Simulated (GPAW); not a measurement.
# Optical response of Al2Cu (Khatyrkite)

Aim: the dielectric function of Al2Cu (Khatyrkite), and the optical constants that follow from it.

Main program and level: GPAW 26.7.0; DFT, PBE, plane-wave PAW (GPAW data sets), scalar-relativistic, RPA, optical limit.

### Step 1. Set-up

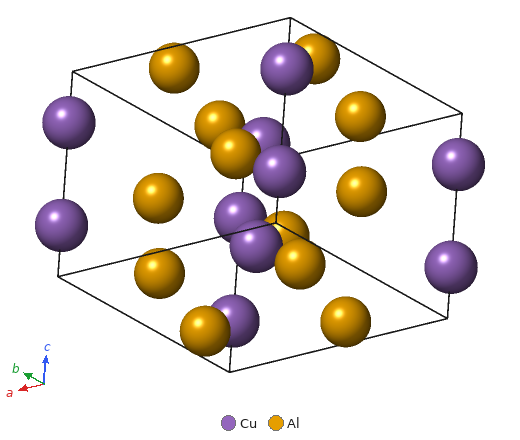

Start, viewed from a free direction; copper purple, aluminium orange. This picture shows the conventional cell, with its axes. Some periodic images of atoms are drawn too.

As a file:

```cif
data_structure
_symmetry_space_group_name_H-M 'P 1'
_symmetry_Int_Tables_number 1
_cell_length_a 4.9346
_cell_length_b 4.9346
_cell_length_c 4.9346
_cell_angle_alpha 104.134
_cell_angle_beta 104.134
_cell_angle_gamma 120.771
_cell_volume 89.76
loop_
_atom_site_label
_atom_site_type_symbol
_atom_site_fract_x
_atom_site_fract_y
_atom_site_fract_z
_atom_site_occupancy
Cu1 Cu 0.25000 0.25000 0.00000 1
Cu2 Cu 0.75000 0.75000 0.00000 1
Al3 Al 0.34190 0.15810 0.50000 1
Al4 Al 0.84190 0.34190 0.18380 1
Al5 Al 0.65810 0.84190 0.50000 1
Al6 Al 0.15810 0.65810 0.81620 1
```

### Step 2. Ground state

First the ground state: is it a metal or has it a gap?

This step: DFT, PBE, plane-wave PAW (GPAW data sets), scalar-relativistic, ground state (GPAW 26.7.0).

Contents of gs.py:

```python
from ase import Atoms
from ase.dft.bandgap import bandgap
from gpaw import GPAW, PW, FermiDirac

atoms = Atoms(['Cu', 'Cu', 'Al', 'Al', 'Al', 'Al'],
              cell=[[-3.033500000000, 3.033500000000, 2.438500000000],
                    [3.033500000000, -3.033500000000, 2.438500000000],
                    [3.033500000000, 3.033500000000, -2.438500000000]],
              scaled_positions=[[0.250000000000, 0.250000000000, 0.000000000000],
                                [0.750000000000, 0.750000000000, 0.000000000000],
                                [0.341900000000, 0.158100000000, 0.500000000000],
                                [0.841900000000, 0.341900000000, 0.183800000000],
                                [0.658100000000, 0.841900000000, 0.500000000000],
                                [0.158100000000, 0.658100000000, 0.816200000000]],
              pbc=[True, True, True])
atoms.calc = GPAW(mode=PW(500), xc='PBE', kpts={'size': (6, 6, 6), 'gamma': True},
                  occupations=FermiDirac(0.05), maxiter=150, txt='gs.txt')
print('energy (eV)', atoms.get_potential_energy())
print('Fermi level (eV)', atoms.calc.get_fermi_level())
print('valence electrons', atoms.calc.get_number_of_electrons())
print('gap (eV)', bandgap(atoms.calc, output=None)[0])
print('direct gap (eV)', bandgap(atoms.calc, direct=True, output=None)[0])
atoms.calc.write('gs.gpw')
```

The run is started by

```console
$ OMP_NUM_THREADS=1 python gs.py
```

Numbers of over 12 decimals in the logs are rounded to 6 here.

Log:

```text
__  _  _
 | _ |_)|_||  |
 |__||  | ||/\| - 26.7.0

Versions:
  Python: 3.12.14
  ASE:    3.29.0
  Numpy:  2.5.5
  Scipy:  1.18.1
  Libxc:  7.0.0

Input parameters:
  mode=PW(ecut=500.0),
  kpts=MonkhorstPack(size=(6, 6, 6), gamma=True),
  maxiter=150,
  occupations=Occupations(name='fermi-dirac', width=0.05, fixmagmom=False),
  xc=XC(name='PBE')

Diagonalizing LCAO Hamiltonian
Converting LCAO to pw mode

         ACu
               Al

          Cu Al
                    Al

Atoms  # Å, Bohr magnetons
|   | symbol |         x |        y |         z |    initial magnetic moments |
| 0 |     Cu |  0.000000 | 0.000000 |  1.219250 | ( 0.0000,  0.0000,  0.0000) |
| 1 |     Cu |  0.000000 | 0.000000 |  3.657750 | ( 0.0000,  0.0000,  0.0000) |
| 2 |     Al |  0.959193 | 2.074307 |  0.000000 | ( 0.0000,  0.0000,  0.0000) |
| 3 |     Al | -0.959193 | 2.074307 |  2.438500 | ( 0.0000,  0.0000,  0.0000) |
| 4 |     Al |  2.074307 | 0.959193 |  2.438500 | ( 0.0000,  0.0000,  0.0000) |
| 5 |     Al |  3.992693 | 0.959193 | -0.000000 | ( 0.0000,  0.0000,  0.0000) |

Unit cell  # Å
| periodic |         x |         y |         z |  lengths |     angles |
|      yes | -3.033500 |  3.033500 |  2.438500 | 4.934625 | 104.134279 |
|      yes |  3.033500 | -3.033500 |  2.438500 | 4.934625 | 104.134279 |
|      yes |  3.033500 |  3.033500 | -2.438500 | 4.934625 | 120.771101 |

Number of symmetries: 8
Symmetry operations  # r_c * U_cc + t_c -> r_c
|   | kind |            matrix            |
| 0 |  C4  |  1, 1, 1,  0, 0,-1, -1, 0, 0 |
| 1 |  E   |  1, 0, 0,  0, 1, 0,  0, 0, 1 |
| 2 |  C2  |  0, 1, 0,  1, 0, 0, -1,-1,-1 |
| 3 |  S4  |  0, 0, 1, -1,-1,-1,  0, 1, 0 |
| 4 |  C4  |  0, 0,-1,  1, 1, 1,  0,-1, 0 |
| 5 |  σ   |  0,-1, 0, -1, 0, 0,  1, 1, 1 |
| 6 |  i   | -1, 0, 0,  0,-1, 0,  0, 0,-1 |
| 7 |  S4  | -1,-1,-1,  0, 0, 1,  1, 0, 0 |

BZ-sampling:
  Number of BZ points: 216
  Number of IBZ points: 36

  Monkhorst-Pack size: [6, 6, 6]
  Monkhorst-Pack shift: [0.083333, 0.083333, 0.083333]

K-points  # in reciprocal-cell coordinates
|     |                                coordinates |     weight |
|   0 | (  0.00000000,   0.00000000,   0.00000000) | 0.00462963 |
|   1 | (  0.16666667,  -0.16666667,   0.00000000) | 0.01851852 |
|   2 | (  0.16666667,  -0.16666667,   0.16666667) | 0.01851852 |
|   3 | (  0.16666667,   0.00000000,   0.00000000) | 0.03703704 |
|   4 | (  0.16666667,   0.16666667,  -0.16666667) | 0.00925926 |
|   5 | (  0.33333333,  -0.33333333,  -0.16666667) | 0.01851852 |
|   6 | (  0.33333333,  -0.33333333,   0.00000000) | 0.01851852 |
|   7 | (  0.33333333,  -0.33333333,   0.16666667) | 0.01851852 |
|   8 | (  0.33333333,  -0.33333333,   0.33333333) | 0.01851852 |
|   9 | (  0.33333333,  -0.16666667,  -0.16666667) | 0.03703704 |
| ... |                                            |            |
|  35 | (  0.50000000,   0.50000000,   0.50000000) | 0.00462963 |

Plane wave coefficients: 2301
Cutoff: 500.0 eV

Spin-components: 1 (collinear spins)
Bands:           25
Projectors:      32
Spin-degeneracy: 2
Datatype:        complex128

Parallelization:
  kpt:    1
  domain: 1
  band:   1

Density:
  Valence electrons: 34.0
  Components: 1
  Grid points: [27 27 27]
  Charge: 0.0  # |e|

Potential:
  Grid points: [27 27 27]

species:
  Cu:
    name:    Copper
    id:
    Z:       29.0
    valence: 11
    core:    18
    charge:  0.0  # [|e|]
    compensation charges:
      type: gauss
      rc: 0.33  # [Å]
      lmax: 2
    cutoffs:
      filter: 2.06  # [Å]
      core: 2.43  # [Å]
    projectors
    | kind |    occ | energy [eV] | rcut [Å] |
    |   4s |  1.000 |      -4.609 |    1.164 |
    |   4p |  0.000 |      -0.698 |    1.164 |
    |   3d | 10.000 |      -5.039 |    1.058 |
    |    s |        |      22.603 |    1.164 |
    |    p |        |      26.513 |    1.164 |
    |    d |        |      22.172 |    1.058 |

    Using partial waves for Cu as LCAO basis

  Al:
    name:    Aluminium
    id:
    Z:       13.0
    valence: 3
    core:    10
    charge:  0.0  # [|e|]
    compensation charges:
      type: gauss
      rc: 0.34  # [Å]
      lmax: 2
    cutoffs:
      filter: 1.91  # [Å]
      core: 2.36  # [Å]
    projectors
    | kind |    occ | energy [eV] | rcut [Å] |
    |   3s |  2.000 |      -7.753 |    1.085 |
    |   3p |  1.000 |      -2.712 |    1.085 |
    |    s |        |      19.459 |    1.085 |
    |    p |        |      24.499 |    1.085 |
    |    d |        |       0.000 |    1.085 |

    Using partial waves for Al as LCAO basis

Reference energy: -116456.596742  # eV

eigensolver:
  PPCG
  Converge bands: occupied
  niter=2

density mixing:
  MSR1-Mixer
  Pratt-step length: 0.05
  Maximum mixing coefficient: 0.75
  Old densities: 10
  SVD Regularization: 0.005
  Good broyden scale: 1.0
  Trust region scale: 1.0
  Backstep threshold: 4.0
  History deletion threshold: 6.0
  Fourier metric: weight=20.0, sigma=0.015

occupation numbers:
  Fermi-Dirac:
    width: 0.0500  # eV

poisson solver:
  ecut: 4000.0  # eV

xc functional:
  name: PBE with 2 nearest neighbor stencil

convergence criteria:
- Maximum [total energy] change in last 3 cyles: 0.0005 eV / valence electron
- Maximum integral of absolute [dens]ity change: 0.0001 electrons / valence electron
- Maximum integral of absolute [eigenst]ate change: 4e-08 eV^2 / valence electron
maximum number of iterations: 150

SCF iterations
|iter     |      energy | eigst |  dens |
|iter:   1||  -28.804337 | +0.51 |       |
|iter:   2||  -24.886963 | -0.83 | -0.69 |
|iter:   3||  -23.507779 | -1.08 | -0.92 |
|iter:   4||  -23.335823 | -2.12 | -1.18 |
|iter:   5||  -23.286500 | -2.65 | -1.41 |
|iter:   6||  -23.272570 | -3.34 | -1.92 |
|iter:   7||  -23.269910c| -3.49 | -2.23 |
|iter:   8||  -23.269802c| -4.73 | -3.07 |
|iter:   9||  -23.269815c| -5.77 | -3.57 |
|iter:  10||  -23.269814c| -7.06 | -4.03c|
|iter:  11||  -23.269814c| -7.90c| -4.46c|

Converged in 11 steps
SCF loop duration: 51.534 s (4.685 s/step)
Energy contributions relative to reference atoms: (reference = -116456.596742)

Energy contributions:
  Kinetic:         -21.095286
  Coulomb:          21.154866
  Zero:              0.181681
  External:          0.000000
  Xc:              -23.501265
  Entropy:          -0.019620
  Spinorbit:         0.000000
  ----------------------------
  Free energy:     -23.279624
  Extrapolated:    -23.269814

dipole moment: (-13.390815, -13.390815, 10.764293)  # |e|*Ang

Fermi level: 7.341
Eigenvalues  # (at kpt = [0.000, 0.000, 0.000])
| band index |      eig [eV] | occ [0-2] |
|          0 |        -3.292 |     2.000 |
|        ... |               |           |
|         11 |         4.514 |     2.000 |
|         12 |         4.514 |     2.000 |
|         13 |         5.451 |     2.000 |
|         14 |         6.109 |     2.000 |
|         15 |         6.260 |     2.000 |
|         16 |         6.260 |     2.000 |
|         17 |         6.607 |     2.000 |
|         18 |         7.051 |     1.994 |
|         19 |         7.480 |     0.116 |
|         20 |         8.857 |     0.000 |
|         21 |         8.857 |     0.000 |
|         22 |         9.113 |     0.000 |
|         23 |        12.666 |     0.000 |
|         24 |        12.666 |     0.000 |

No gap
No difference between direct/indirect transitions

--- standard output ---
energy (eV) -23.269814
Fermi level (eV) 7.340978
valence electrons 34.0
gap (eV) 0.0
direct gap (eV) 0.0
```

Wall time 55 s (1 thread of Arm Neoverse V1, shared host); peak memory 0.2 GiB.

Numbers from this step:

* energy: -23.27 eV
* Fermi energy: 7.341 eV
* electrons: 34

There are states at the Fermi level within the smearing, so the occupations stay smeared and the carriers get a Drude term.

### Step 3. Ground state

The cell differs from the one that the last finished run ended in (a 4.935 → 4.834 Å, b 4.935 → 4.834 Å, c 4.935 → 4.834 Å).

Edit gs.py of step 2 so:

```diff
@@ -5,5 +5,5 @@
 atoms = Atoms(['Cu', 'Cu', 'Al', 'Al', 'Al', 'Al'],
-              cell=[[-3.033500000000, 3.033500000000, 2.438500000000],
-                    [3.033500000000, -3.033500000000, 2.438500000000],
-                    [3.033500000000, 3.033500000000, -2.438500000000]],
+              cell=[[-2.971574460800, 2.971574460800, 2.388720726100],
+                    [2.971574460800, -2.971574460800, 2.388720726100],
+                    [2.971574460800, 2.971574460800, -2.388720726100]],
               scaled_positions=[[0.250000000000, 0.250000000000, 0.000000000000],
```

The run is started by

```console
$ OMP_NUM_THREADS=1 python gs.py
```

Log:

```text
__  _  _
 | _ |_)|_||  |
 |__||  | ||/\| - 26.7.0

Versions:
  Python: 3.12.14
  ASE:    3.29.0
  Numpy:  2.5.5
  Scipy:  1.18.1
  Libxc:  7.0.0

Input parameters:
  mode=PW(ecut=500.0),
  kpts=MonkhorstPack(size=(6, 6, 6), gamma=True),
  maxiter=150,
  occupations=Occupations(name='fermi-dirac', width=0.05, fixmagmom=False),
  xc=XC(name='PBE')

Diagonalizing LCAO Hamiltonian
Converting LCAO to pw mode

         ACu
               Al

          Cu Al
                    Al

Atoms  # Å, Bohr magnetons
|   | symbol |         x |        y |        z |    initial magnetic moments |
| 0 |     Cu |  0.000000 | 0.000000 | 1.194360 | ( 0.0000,  0.0000,  0.0000) |
| 1 |     Cu | -0.000000 | 0.000000 | 3.583081 | ( 0.0000,  0.0000,  0.0000) |
| 2 |     Al |  0.939612 | 2.031963 | 0.000000 | ( 0.0000,  0.0000,  0.0000) |
| 3 |     Al | -0.939612 | 2.031963 | 2.388721 | ( 0.0000,  0.0000,  0.0000) |
| 4 |     Al |  2.031963 | 0.939612 | 2.388721 | ( 0.0000,  0.0000,  0.0000) |
| 5 |     Al |  3.911186 | 0.939612 | 0.000000 | ( 0.0000,  0.0000,  0.0000) |

Unit cell  # Å
| periodic |         x |         y |         z |  lengths |     angles |
|      yes | -2.971574 |  2.971574 |  2.388721 | 4.833890 | 104.134279 |
|      yes |  2.971574 | -2.971574 |  2.388721 | 4.833890 | 104.134279 |
|      yes |  2.971574 |  2.971574 | -2.388721 | 4.833890 | 120.771101 |

Number of symmetries: 8
Symmetry operations  # r_c * U_cc + t_c -> r_c
|   | kind |            matrix            |
| 0 |  C4  |  1, 1, 1,  0, 0,-1, -1, 0, 0 |
| 1 |  E   |  1, 0, 0,  0, 1, 0,  0, 0, 1 |
| 2 |  C2  |  0, 1, 0,  1, 0, 0, -1,-1,-1 |
| 3 |  S4  |  0, 0, 1, -1,-1,-1,  0, 1, 0 |
| 4 |  C4  |  0, 0,-1,  1, 1, 1,  0,-1, 0 |
| 5 |  σ   |  0,-1, 0, -1, 0, 0,  1, 1, 1 |
| 6 |  i   | -1, 0, 0,  0,-1, 0,  0, 0,-1 |
| 7 |  S4  | -1,-1,-1,  0, 0, 1,  1, 0, 0 |

BZ-sampling:
  Number of BZ points: 216
  Number of IBZ points: 36

  Monkhorst-Pack size: [6, 6, 6]
  Monkhorst-Pack shift: [0.083333, 0.083333, 0.083333]

K-points  # in reciprocal-cell coordinates
|     |                                coordinates |     weight |
|   0 | (  0.00000000,   0.00000000,   0.00000000) | 0.00462963 |
|   1 | (  0.16666667,  -0.16666667,   0.00000000) | 0.01851852 |
|   2 | (  0.16666667,  -0.16666667,   0.16666667) | 0.01851852 |
|   3 | (  0.16666667,   0.00000000,   0.00000000) | 0.03703704 |
|   4 | (  0.16666667,   0.16666667,  -0.16666667) | 0.00925926 |
|   5 | (  0.33333333,  -0.33333333,  -0.16666667) | 0.01851852 |
|   6 | (  0.33333333,  -0.33333333,   0.00000000) | 0.01851852 |
|   7 | (  0.33333333,  -0.33333333,   0.16666667) | 0.01851852 |
|   8 | (  0.33333333,  -0.33333333,   0.33333333) | 0.01851852 |
|   9 | (  0.33333333,  -0.16666667,  -0.16666667) | 0.03703704 |
| ... |                                            |            |
|  35 | (  0.50000000,   0.50000000,   0.50000000) | 0.00462963 |

Plane wave coefficients: 2160
Cutoff: 500.0 eV

Spin-components: 1 (collinear spins)
Bands:           25
Projectors:      32
Spin-degeneracy: 2
Datatype:        complex128

Parallelization:
  kpt:    1
  domain: 1
  band:   1

Density:
  Valence electrons: 34.0
  Components: 1
  Grid points: [25 25 25]
  Charge: 0.0  # |e|

Potential:
  Grid points: [25 25 25]

species:
  Cu:
    name:    Copper
    id:
    Z:       29.0
    valence: 11
    core:    18
    charge:  0.0  # [|e|]
    compensation charges:
      type: gauss
      rc: 0.33  # [Å]
      lmax: 2
    cutoffs:
      filter: 2.06  # [Å]
      core: 2.43  # [Å]
    projectors
    | kind |    occ | energy [eV] | rcut [Å] |
    |   4s |  1.000 |      -4.609 |    1.164 |
    |   4p |  0.000 |      -0.698 |    1.164 |
    |   3d | 10.000 |      -5.039 |    1.058 |
    |    s |        |      22.603 |    1.164 |
    |    p |        |      26.513 |    1.164 |
    |    d |        |      22.172 |    1.058 |

    Using partial waves for Cu as LCAO basis

  Al:
    name:    Aluminium
    id:
    Z:       13.0
    valence: 3
    core:    10
    charge:  0.0  # [|e|]
    compensation charges:
      type: gauss
      rc: 0.34  # [Å]
      lmax: 2
    cutoffs:
      filter: 1.91  # [Å]
      core: 2.36  # [Å]
    projectors
    | kind |    occ | energy [eV] | rcut [Å] |
    |   3s |  2.000 |      -7.753 |    1.085 |
    |   3p |  1.000 |      -2.712 |    1.085 |
    |    s |        |      19.459 |    1.085 |
    |    p |        |      24.499 |    1.085 |
    |    d |        |       0.000 |    1.085 |

    Using partial waves for Al as LCAO basis

Reference energy: -116456.596742  # eV

eigensolver:
  PPCG
  Converge bands: occupied
  niter=2

density mixing:
  MSR1-Mixer
  Pratt-step length: 0.05
  Maximum mixing coefficient: 0.75
  Old densities: 10
  SVD Regularization: 0.005
  Good broyden scale: 1.0
  Trust region scale: 1.0
  Backstep threshold: 4.0
  History deletion threshold: 6.0
  Fourier metric: weight=20.0, sigma=0.015

occupation numbers:
  Fermi-Dirac:
    width: 0.0500  # eV

poisson solver:
  ecut: 4000.0  # eV

xc functional:
  name: PBE with 2 nearest neighbor stencil

convergence criteria:
- Maximum [total energy] change in last 3 cyles: 0.0005 eV / valence electron
- Maximum integral of absolute [dens]ity change: 0.0001 electrons / valence electron
- Maximum integral of absolute [eigenst]ate change: 4e-08 eV^2 / valence electron
maximum number of iterations: 150

SCF iterations
|iter     |      energy | eigst |  dens |
|iter:   1||  -28.975884 | +0.54 |       |
|iter:   2||  -24.944213 | -0.82 | -0.69 |
|iter:   3||  -23.386840 | -1.02 | -0.91 |
|iter:   4||  -23.216052 | -2.17 | -1.19 |
|iter:   5||  -23.160460 | -2.58 | -1.40 |
|iter:   6||  -23.149797 | -3.42 | -1.96 |
|iter:   7||  -23.148179c| -3.64 | -2.26 |
|iter:   8||  -23.148087c| -4.79 | -3.10 |
|iter:   9||  -23.148096c| -5.84 | -3.57 |
|iter:  10||  -23.148096c| -6.91 | -3.98 |
|iter:  11||  -23.148096c| -7.88c| -4.45c|

Converged in 11 steps
SCF loop duration: 36.159 s (3.287 s/step)
Energy contributions relative to reference atoms: (reference = -116456.596742)

Energy contributions:
  Kinetic:          -8.255553
  Coulomb:          11.461667
  Zero:              0.188467
  External:          0.000000
  Xc:              -26.532982
  Entropy:          -0.019392
  Spinorbit:         0.000000
  ----------------------------
  Free energy:     -23.157793
  Extrapolated:    -23.148096

dipole moment: (-13.158525, -13.158525, 10.577566)  # |e|*Ang

Fermi level: 8.052
Eigenvalues  # (at kpt = [0.000, 0.000, 0.000])
| band index |      eig [eV] | occ [0-2] |
|          0 |        -3.072 |     2.000 |
|        ... |               |           |
|         11 |         5.020 |     2.000 |
|         12 |         5.020 |     2.000 |
|         13 |         6.032 |     2.000 |
|         14 |         6.659 |     2.000 |
|         15 |         6.814 |     2.000 |
|         16 |         6.814 |     2.000 |
|         17 |         7.211 |     2.000 |
|         18 |         7.952 |     1.763 |
|         19 |         8.077 |     0.749 |
|         20 |         9.721 |     0.000 |
|         21 |         9.721 |     0.000 |
|         22 |         9.888 |     0.000 |
|         23 |        13.568 |     0.000 |
|         24 |        13.568 |     0.000 |

No gap
No difference between direct/indirect transitions

--- standard output ---
energy (eV) -23.148096
Fermi level (eV) 8.051813
valence electrons 34.0
gap (eV) 0.0
direct gap (eV) 0.0
```

It took 39 s on 1 thread; peak memory 0.2 GiB.

Read-outs, printed or worked out from the files:

```
energy       : -23.15 eV
Fermi energy : 8.052 eV
```

There are states at the Fermi level within the smearing, so the occupations stay smeared and the carriers get a Drude term.

### Step 4. Bands for the response

The response needs many more empty bands than the density does.

This step: DFT, PBE, plane-wave PAW (GPAW data sets), scalar-relativistic, bands at fixed density (GPAW 26.7.0).

Contents of nscf.py:

```python
from ase.dft.bandgap import bandgap
from gpaw import GPAW, FermiDirac

calc = GPAW('gs.gpw').fixed_density(kpts={'size': (12, 12, 12), 'gamma': True}, nbands=62, convergence={'bands': 56},
                                    occupations=FermiDirac(0.05), txt='nscf.txt')
print('gap (eV)', bandgap(calc, output=None)[0])
print('direct gap (eV)', bandgap(calc, direct=True, output=None)[0])
print('top band over the Fermi level (eV)', min(calc.get_eigenvalues(kpt=k)[55] for k in range(len(calc.get_ibz_k_points()))) - calc.get_fermi_level())
calc.write('full.gpw', mode='all')
```

The run is started by

```console
$ OMP_NUM_THREADS=1 python nscf.py
```

Log:

```text
Diagonalizing LCAO Hamiltonian
Converting LCAO to pw mode
convergence criteria:
- Maximum integral of absolute [eigenst]ate change: 4e-08 eV^2 / valence electron
maximum number of iterations: 150

SCF iterations
|iter     |      energy | eigst |  dens |
|iter:   1||             | +3.30 |       |
|iter:   2||             | +2.10 |       |
|iter:   3||             | +1.00 |       |
|iter:   4||             | -0.21 |       |
|iter:   5||             | -1.08 |       |
|iter:   6||             | -2.07 |       |
|iter:   7||             | -2.89 |       |
|iter:   8||             | -3.87 |       |
|iter:   9||             | -4.69 |       |
|iter:  10||             | -5.61 |       |
|iter:  11||             | -6.37 |       |
|iter:  12||             | -7.08 |       |
|iter:  13||             | -7.57c|       |
SCF steps: 13
  __  _  _
 | _ |_)|_||  |
 |__||  | ||/\| - 26.7.0

Versions:
  Python: 3.12.14
  ASE:    3.29.0
  Numpy:  2.5.5
  Scipy:  1.18.1
  Libxc:  7.0.0

Input parameters:
  mode=PW(ecut=500.0),
  convergence={'bands': 56},
  gpts=array([25, 25, 25]),
  kpts=MonkhorstPack(size=(12, 12, 12), gamma=True),
  maxiter=150,
  nbands=62,
  occupations=Occupations(name='fermi-dirac', width=0.05, fixmagmom=False),
  parallel={},
  xc=XC(name='PBE')

--- standard output ---
gap (eV) 0.0
direct gap (eV) 0.0
top band over the Fermi level (eV) 24.009045
```

Run time: 11 min. Hardware: 1 thread; peak memory 0.83 GiB.

(Part 1 of 2 ends here.)

[Machine, clock and banner lines and Python warnings are left out of the logs.]

[Logs are printed without paths, hosts, clocks, repeated set-up lines and the standing remarks that a program may print on its own settings, such as how far it seeks lower states.]

[Hosts, paths, dates, database ids (printed as entryN), source tags and the programs' standing remarks are cut or masked in the printed files.]
